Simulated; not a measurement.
## Molecular dynamics of CH₄FGe (part 1 of 2)

System: CH₄FGe, multiplicity 2.
Method: ROKS BLYP-d4/def2-SVP.

The geometry comes from this level: PBE0-D4/def2-TZVP.

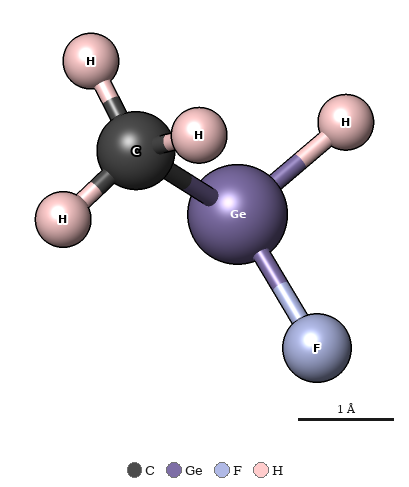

Fig. 1: The starting structure (ball-and-stick view, seen at a tilt). Sticks mark near contacts. Bond lengths as drawn: C–Ge 1.95 Å, C–H 1.09 Å, F–Ge 1.75 Å and Ge–H 1.56 Å.

Input file
```yaml
crystal:
  periodic: [false, false, false]
  atoms:
    - {symbol: C, position_ang: [-0.620339, 0.494824, -0.339102]}
    - {symbol: Ge, position_ang: [0.933991, -0.673721, -0.139710]}
    - {symbol: F, position_ang: [0.384815, -2.003408, 0.862201]}
    - {symbol: H, position_ang: [-0.334995, 1.406753, -0.865058]}
    - {symbol: H, position_ang: [-0.988391, 0.747983, 0.657875]}
    - {symbol: H, position_ang: [-1.406867, -0.013442, -0.895501]}
    - {symbol: H, position_ang: [2.092985, -0.027087, 0.673497]}
basis:
  gaussian: {orbitals: def2-SVP}
magnetization: {spin_polarized: false, initial_magnetization: 1}
hamiltonian: {xc: {name: BLYP}, dispersion: d4}
md: {timestep: 1 fs, n_steps: 50, ensemble: nve, temperature: 1500, initial_velocities: maxwell_boltzmann, seed: 430}
```

Run as:
```bash
dft run in.yaml --threads 4 --pin off --events-out ev --progress --plain --max-ram 10444MiB
```

The program's output
```
Functional definition: BLYP
  name "BLYP"
  cite "Becke, Phys. Rev. A 38, 3098 (1988) doi:10.1103/PhysRevA.38.3098"
  cite "Lee, Yang & Parr, Phys. Rev. B 37, 785 (1988) doi:10.1103/PhysRevB.37.785"
  parameter beta = 0.0042
  parameter a = 0.04918
  parameter b = 0.132
  parameter c = 0.2533
  parameter d = 0.349
  exchange = b88_x(beta = beta)
  correlation = lyp_c(a = a, b = b, c = c, d = d)
889 factors; their error is unknown
mean field evaluation 1: about -60317.9903 eV, gradient 6.7e1 eV
mean field evaluation 2: about -60286.6361 eV, gradient 1.3e2 eV
mean field evaluation 4: about -60327.3567 eV, gradient 9.7e0 eV
mean field evaluation 8: about -60327.6086 eV, gradient 1.8e-1 eV
mean field evaluation 16: about -60327.5552 eV, gradient 7.1e-5 eV
mean field -60327.55518655 eV, -2216.9967616200 hartree, gradient 1.4e-5 eV, S^2 0.750000; 0 other end points of the search recorded, 0 dependent functions left out
the calculation of the forces begins
reference -60327.55546883 eV, -2216.9967719936 hartree; 26, 25 occupied and 54, 55 virtual orbitals, 889 factors
md step     0: t =     0.00 fs  T =  1500.0 K  F+E_penalty+E_count = -60327.77813577 eV  E_kin = 0.969450 eV  conserved = -60326.80868578 eV  (39 SCF iters)
these checks for a lower state are left out or cut short: starts, cluster_reference, orbital_swaps, neighbouring_geometries, increment
889 factors; their error is unknown
mean field evaluation 32: about -60327.5096 eV, gradient 6.6e-5 eV
mean field -60327.50963157 eV, -2216.9950875055 hartree, gradient 2.1e-5 eV, S^2 0.750000; 0 other end points of the search recorded, 0 dependent functions left out
the calculation of the forces begins
reference -60327.50991420 eV, -2216.9950978921 hartree; 26, 25 occupied and 54, 55 virtual orbitals, 889 factors
md step     1: t =     1.00 fs  T =  1435.2 K  F+E_penalty+E_count = -60327.73314778 eV  E_kin = 0.927539 eV  conserved = -60326.80560852 eV  (29 SCF iters, 5 dispersion substeps)
[... from here on the SCF iterations and repeated set-up lines of each step are left out, up to the last step ...]
md step     2: t =     2.00 fs  T =  1316.0 K  F+E_penalty+E_count = -60327.65280918 eV  E_kin = 0.850561 eV  conserved = -60326.80224774 eV  (30 SCF iters, 5 dispersion substeps)
md step     3: t =     3.00 fs  T =  1210.6 K  F+E_penalty+E_count = -60327.58573251 eV  E_kin = 0.782424 eV  conserved = -60326.80330840 eV  (30 SCF iters, 5 dispersion substeps)
md step     4: t =     4.00 fs  T =  1114.1 K  F+E_penalty+E_count = -60327.52438005 eV  E_kin = 0.720050 eV  conserved = -60326.80432988 eV  (29 SCF iters, 5 dispersion substeps)
md step     5: t =     5.00 fs  T =  1012.3 K  F+E_penalty+E_count = -60327.45737143 eV  E_kin = 0.654263 eV  conserved = -60326.80310842 eV  (29 SCF iters, 5 dispersion substeps)
md step     6: t =     6.00 fs  T =   928.0 K  F+E_penalty+E_count = -60327.40192121 eV  E_kin = 0.599780 eV  conserved = -60326.80214150 eV  (28 SCF iters, 5 dispersion substeps)
md step     7: t =     7.00 fs  T =   882.2 K  F+E_penalty+E_count = -60327.37285415 eV  E_kin = 0.570156 eV  conserved = -60326.80269825 eV  (29 SCF iters, 5 dispersion substeps)
md step     8: t =     8.00 fs  T =   868.9 K  F+E_penalty+E_count = -60327.36466150 eV  E_kin = 0.561594 eV  conserved = -60326.80306755 eV  (29 SCF iters, 5 dispersion substeps)
md step     9: t =     9.00 fs  T =   883.9 K  F+E_penalty+E_count = -60327.37359380 eV  E_kin = 0.571263 eV  conserved = -60326.80233095 eV  (30 SCF iters, 5 dispersion substeps)
md step    10: t =    10.00 fs  T =   931.4 K  F+E_penalty+E_count = -60327.40581074 eV  E_kin = 0.601944 eV  conserved = -60326.80386684 eV  (30 SCF iters, 5 dispersion substeps)
md step    11: t =    11.00 fs  T =   974.6 K  F+E_penalty+E_count = -60327.43629963 eV  E_kin = 0.629874 eV  conserved = -60326.80642553 eV  (29 SCF iters, 5 dispersion substeps)
md step    12: t =    12.00 fs  T =   970.0 K  F+E_penalty+E_count = -60327.43095312 eV  E_kin = 0.626942 eV  conserved = -60326.80401143 eV  (29 SCF iters, 5 dispersion substeps)
md step    13: t =    13.00 fs  T =   953.4 K  F+E_penalty+E_count = -60327.41812337 eV  E_kin = 0.616156 eV  conserved = -60326.80196769 eV  (30 SCF iters, 5 dispersion substeps)
md step    14: t =    14.00 fs  T =   957.2 K  F+E_penalty+E_count = -60327.42340161 eV  E_kin = 0.618622 eV  conserved = -60326.80477993 eV  (30 SCF iters, 5 dispersion substeps)
md step    15: t =    15.00 fs  T =   940.0 K  F+E_penalty+E_count = -60327.41326464 eV  E_kin = 0.607545 eV  conserved = -60326.80571927 eV  (29 SCF iters, 5 dispersion substeps)
md step    16: t =    16.00 fs  T =   885.3 K  F+E_penalty+E_count = -60327.37533629 eV  E_kin = 0.572193 eV  conserved = -60326.80314323 eV  (29 SCF iters, 5 dispersion substeps)
md step    17: t =    17.00 fs  T =   843.4 K  F+E_penalty+E_count = -60327.34592002 eV  E_kin = 0.545078 eV  conserved = -60326.80084227 eV  (29 SCF iters, 5 dispersion substeps)
md step    18: t =    18.00 fs  T =   864.8 K  F+E_penalty+E_count = -60327.35962778 eV  E_kin = 0.558904 eV  conserved = -60326.80072412 eV  (29 SCF iters, 5 dispersion substeps)
md step    19: t =    19.00 fs  T =   953.2 K  F+E_penalty+E_count = -60327.41827021 eV  E_kin = 0.616066 eV  conserved = -60326.80220423 eV  (29 SCF iters, 5 dispersion substeps)
md step    20: t =    20.00 fs  T =  1070.6 K  F+E_penalty+E_count = -60327.49643515 eV  E_kin = 0.691920 eV  conserved = -60326.80451468 eV  (30 SCF iters, 5 dispersion substeps)
md step    21: t =    21.00 fs  T =  1156.0 K  F+E_penalty+E_count = -60327.55424179 eV  E_kin = 0.747125 eV  conserved = -60326.80711633 eV  (29 SCF iters, 5 dispersion substeps)
md step    22: t =    22.00 fs  T =  1157.2 K  F+E_penalty+E_count = -60327.55441341 eV  E_kin = 0.747919 eV  conserved = -60326.80649392 eV  (30 SCF iters, 5 dispersion substeps)
md step    23: t =    23.00 fs  T =  1101.6 K  F+E_penalty+E_count = -60327.51333578 eV  E_kin = 0.711940 eV  conserved = -60326.80139620 eV  (29 SCF iters, 5 dispersion substeps)
md step    24: t =    24.00 fs  T =  1088.4 K  F+E_penalty+E_count = -60327.50423014 eV  E_kin = 0.703404 eV  conserved = -60326.80082585 eV  (29 SCF iters, 5 dispersion substeps)
md step    25: t =    25.00 fs  T =  1133.0 K  F+E_penalty+E_count = -60327.53800710 eV  E_kin = 0.732227 eV  conserved = -60326.80577979 eV  (30 SCF iters, 5 dispersion substeps)
md step    26: t =    26.00 fs  T =  1149.0 K  F+E_penalty+E_count = -60327.54972430 eV  E_kin = 0.742582 eV  conserved = -60326.80714267 eV  (58 SCF iters, 5 dispersion substeps)
md step    27: t =    27.00 fs  T =  1102.2 K  F+E_penalty+E_count = -60327.51678022 eV  E_kin = 0.712370 eV  conserved = -60326.80441006 eV  (30 SCF iters, 5 dispersion substeps)
md step    28: t =    28.00 fs  T =  1042.9 K  F+E_penalty+E_count = -60327.47600583 eV  E_kin = 0.674036 eV  conserved = -60326.80197030 eV  (29 SCF iters, 5 dispersion substeps)
md step    29: t =    29.00 fs  T =  1024.0 K  F+E_penalty+E_count = -60327.46357653 eV  E_kin = 0.661812 eV  conserved = -60326.80176498 eV  (30 SCF iters, 5 dispersion substeps)
md step    30: t =    30.00 fs  T =  1052.8 K  F+E_penalty+E_count = -60327.48331706 eV  E_kin = 0.680449 eV  conserved = -60326.80286781 eV  (29 SCF iters, 5 dispersion substeps)
md step    31: t =    31.00 fs  T =  1105.8 K  F+E_penalty+E_count = -60327.51839095 eV  E_kin = 0.714676 eV  conserved = -60326.80371499 eV  (30 SCF iters, 5 dispersion substeps)
md step    32: t =    32.00 fs  T =  1157.3 K  F+E_penalty+E_count = -60327.55271369 eV  E_kin = 0.747942 eV  conserved = -60326.80477149 eV  (29 SCF iters, 5 dispersion substeps)
md step    33: t =    33.00 fs  T =  1178.3 K  F+E_penalty+E_count = -60327.56743127 eV  E_kin = 0.761521 eV  conserved = -60326.80591028 eV  (29 SCF iters, 5 dispersion substeps)
md step    34: t =    34.00 fs  T =  1152.0 K  F+E_penalty+E_count = -60327.54810358 eV  E_kin = 0.744530 eV  conserved = -60326.80357329 eV  (29 SCF iters, 5 dispersion substeps)
md step    35: t =    35.00 fs  T =  1121.5 K  F+E_penalty+E_count = -60327.52566253 eV  E_kin = 0.724825 eV  conserved = -60326.80083767 eV  (30 SCF iters, 5 dispersion substeps)
md step    36: t =    36.00 fs  T =  1128.0 K  F+E_penalty+E_count = -60327.53293775 eV  E_kin = 0.728996 eV  conserved = -60326.80394190 eV  (29 SCF iters, 5 dispersion substeps)
md step    37: t =    37.00 fs  T =  1119.0 K  F+E_penalty+E_count = -60327.53048328 eV  E_kin = 0.723242 eV  conserved = -60326.80724153 eV  (29 SCF iters, 5 dispersion substeps)
md step    38: t =    38.00 fs  T =  1035.2 K  F+E_penalty+E_count = -60327.47483376 eV  E_kin = 0.669074 eV  conserved = -60326.80576005 eV  (29 SCF iters, 5 dispersion substeps)
md step    39: t =    39.00 fs  T =   904.4 K  F+E_penalty+E_count = -60327.38703253 eV  E_kin = 0.584507 eV  conserved = -60326.80252506 eV  (29 SCF iters, 5 dispersion substeps)
md step    40: t =    40.00 fs  T =   798.3 K  F+E_penalty+E_count = -60327.31655901 eV  E_kin = 0.515970 eV  conserved = -60326.80058868 eV  (30 SCF iters, 5 dispersion substeps)
md step    41: t =    41.00 fs  T =   765.8 K  F+E_penalty+E_count = -60327.29530830 eV  E_kin = 0.494954 eV  conserved = -60326.80035466 eV  (30 SCF iters, 5 dispersion substeps)
md step    42: t =    42.00 fs  T =   812.6 K  F+E_penalty+E_count = -60327.32705836 eV  E_kin = 0.525161 eV  conserved = -60326.80189687 eV  (29 SCF iters, 5 dispersion substeps)
md step    43: t =    43.00 fs  T =   896.5 K  F+E_penalty+E_count = -60327.38498223 eV  E_kin = 0.579420 eV  conserved = -60326.80556194 eV  (29 SCF iters, 5 dispersion substeps)
md step    44: t =    44.00 fs  T =   936.6 K  F+E_penalty+E_count = -60327.41317282 eV  E_kin = 0.605333 eV  conserved = -60326.80784003 eV  (30 SCF iters, 5 dispersion substeps)
md step    45: t =    45.00 fs  T =   896.8 K  F+E_penalty+E_count = -60327.38284255 eV  E_kin = 0.579609 eV  conserved = -60326.80323341 eV  (28 SCF iters, 5 dispersion substeps)
md step    46: t =    46.00 fs  T =   866.9 K  F+E_penalty+E_count = -60327.35867824 eV  E_kin = 0.560287 eV  conserved = -60326.79839082 eV  (28 SCF iters, 5 dispersion substeps)
md step    47: t =    47.00 fs  T =   929.2 K  F+E_penalty+E_count = -60327.40358268 eV  E_kin = 0.600524 eV  conserved = -60326.80305870 eV  (29 SCF iters, 5 dispersion substeps)
md step    48: t =    48.00 fs  T =  1005.0 K  F+E_penalty+E_count = -60327.45787790 eV  E_kin = 0.649554 eV  conserved = -60326.80832374 eV  (29 SCF iters, 5 dispersion substeps)
md step    49: t =    49.00 fs  T =   991.0 K  F+E_penalty+E_count = -60327.44754811 eV  E_kin = 0.640459 eV  conserved = -60326.80708951 eV  (30 SCF iters, 5 dispersion substeps)
these checks for a lower state are left out or cut short: starts, cluster_reference, orbital_swaps, neighbouring_geometries, increment
889 factors; their error is unknown
mean field -60327.17196736 eV, -2216.9826785748 hartree, gradient 2.6e-5 eV, S^2 0.750000; 0 other end points of the search recorded, 0 dependent functions left out
the calculation of the forces begins
reference -60327.17225758 eV, -2216.9826892401 hartree; 26, 25 occupied and 54, 55 virtual orbitals, 889 factors
889 factors; their error is unknown
mean field evaluation 416: about -60327.2255 eV, gradient 1.2e-1 eV
mean field -60327.17196736 eV, -2216.9826785748 hartree, gradient 2.6e-5 eV, S^2 0.750000; 1 other end points of the search recorded, 0 dependent functions left out
the calculation of the forces begins
reference -60327.17225758 eV, -2216.9826892401 hartree; 26, 25 occupied and 54, 55 virtual orbitals, 889 factors
md step    50: t =    50.00 fs  T =   902.5 K  F+E_penalty+E_count = -60327.38648556 eV  E_kin = 0.583317 eV  conserved = -60326.80316879 eV  (41 SCF iters, 5 dispersion substeps)
```

Timing: the run behind this (7 atoms in its input) took 28 s on 4 threads of Intel Xeon Platinum 8581C. The host was shared with other jobs. The program was a development build.
